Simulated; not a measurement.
# Single-point calculation of C2H2SSi

- system: C2H2SSi
- method: RKS r2SCAN-D4/def2-TZVPP

The geometry comes from this level: PBE0-D4/def2-TZVP.

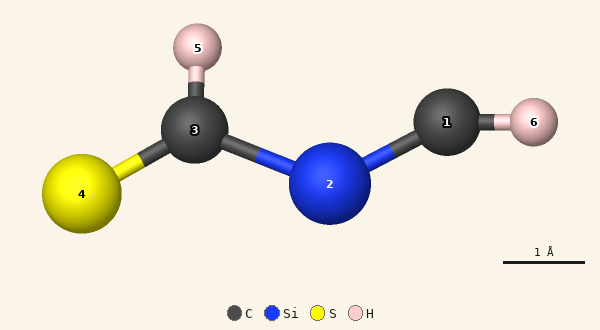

Fig. 1: The structure as given in the input (ball-and-stick view, seen at a tilt; atoms are numbered from 1 in the order of the input). Bond lengths as drawn: C–H 1.08 to 1.09 Å, C–S 1.61 Å and C–Si 1.64 to 1.86 Å.

Input file:
```yaml
crystal:
  periodic: [false, false, false]
  atoms:
    - {symbol: C, position_ang: [-0.925866, 1.241448, 0.186794]}
    - {symbol: Si, position_ang: [-0.278416, -0.175328, -0.331289]}
    - {symbol: C, position_ang: [0.638276, -1.448303, 0.675283]}
    - {symbol: S, position_ang: [1.265461, -2.816921, 0.108689]}
    - {symbol: H, position_ang: [0.724920, -1.186779, 1.731662]}
    - {symbol: H, position_ang: [-1.462639, 2.155425, -0.016415]}
basis:
  gaussian: {orbitals: def2-TZVPP}
hamiltonian: {xc: r2scan, dispersion: d4}
```

Run as:
```bash
dft run in.yaml --threads 2 --pin off --events-out ev --progress --plain --max-ram 4352MiB
```

Log:
```
Functional definition: r2SCAN
  name "r2SCAN"
  cite "Furness, Kaplan, Ning, Perdew & Sun, J. Phys. Chem. Lett. 11, 8208 (2020) doi:10.1021/acs.jpclett.0c02405"
  cite "Furness, Kaplan, Ning, Perdew & Sun, J. Phys. Chem. Lett. 11, 9248 (2020) doi:10.1021/acs.jpclett.0c03077"
  parent r2scan
  parameter k0 = 0.174
  parameter k1 = 0.065
  parameter a1 = 4.9479
  exchange = r2scan_x(k0 = k0, k1 = k1, a1 = a1)
  correlation = r2scan_c
1050 factors; their error is unknown
mean field evaluation 1: about -20790.5283 eV, gradient 9.0e1 eV
mean field evaluation 2: about -20658.3767 eV, gradient 1.6e2 eV
mean field evaluation 4: about -20787.4500 eV, gradient 7.5e1 eV
mean field evaluation 8: about -20813.3137 eV, gradient 3.1e-1 eV
mean field -20813.31377889 eV, -764.8751736034 hartree, gradient 1.9e-5 eV, S^2 0.000000; 0 other end points of the search recorded, 0 dependent functions left out
reference -20813.31378903 eV, -764.8751739760 hartree; 22, 22 occupied and 152, 152 virtual orbitals, 1050 factors
Total energy: -20813.34909099 eV, -764.8764712993 hartree
```

Summary:

```json
{"quantity": "outcome", "value": "converged"}
{"quantity": "total energy", "value": "−20813.3491 eV"}
{"quantity": "mean-field energy", "value": "−20813.3138 eV"}
{"quantity": "dispersion energy", "value": "−0.0353 eV"}
{"quantity": "SCF solution under orbital rotations", "value": "stable"}
{"quantity": "hardware", "value": "2 threads of Arm Neoverse V1, 23 GiB of memory available, shared host"}
{"quantity": "wall time", "value": "4.2 s (CPU time 7.9 s)"}
{"quantity": "peak memory", "value": "0.2 GiB"}
```
